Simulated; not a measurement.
# Relaxation around a Sr interstitial in SrCl₂

A Sr interstitial in SrCl₂, a crystal with space group Fm3̄m: neutral, in a supercell of 55 atoms. The atoms were relaxed with PBEsol.

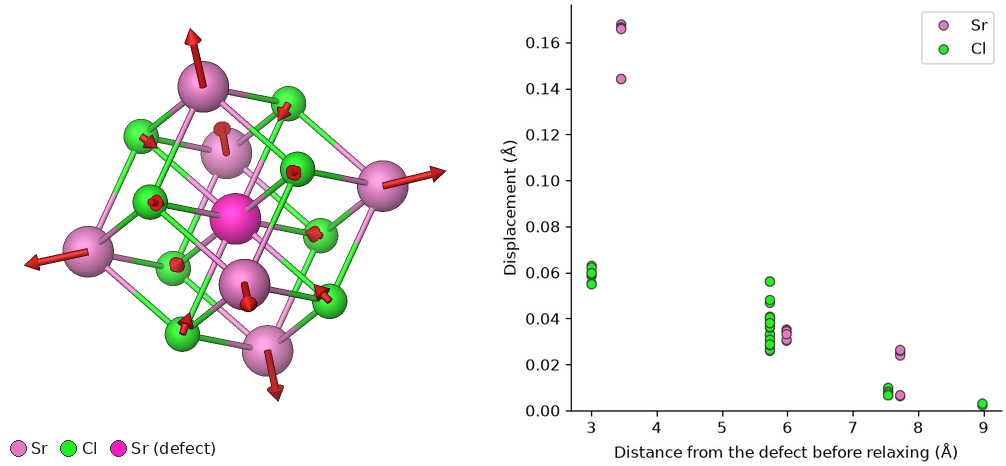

Left: the surroundings of the defect before relaxing, with arrows 9 times as long as the displacements. Right: how far each other atom moves.

The nearest neighbours of the Sr atom are eight Cl. Their distance from it shrinks from 2.99 to 2.93 Å on average. The largest displacement of another atom is 0.17 Å; beyond 4.9 Å, half the shortest distance between a defect and its periodic image, no atom moves by more than 0.06 Å.

Run time: 1.9 min on 4 threads of Arm Neoverse V2, shared host (relaxation of atoms, PBEsol, Sr19Cl36, 55 atoms, k-mesh 1×1×1, cutoff 420 eV).
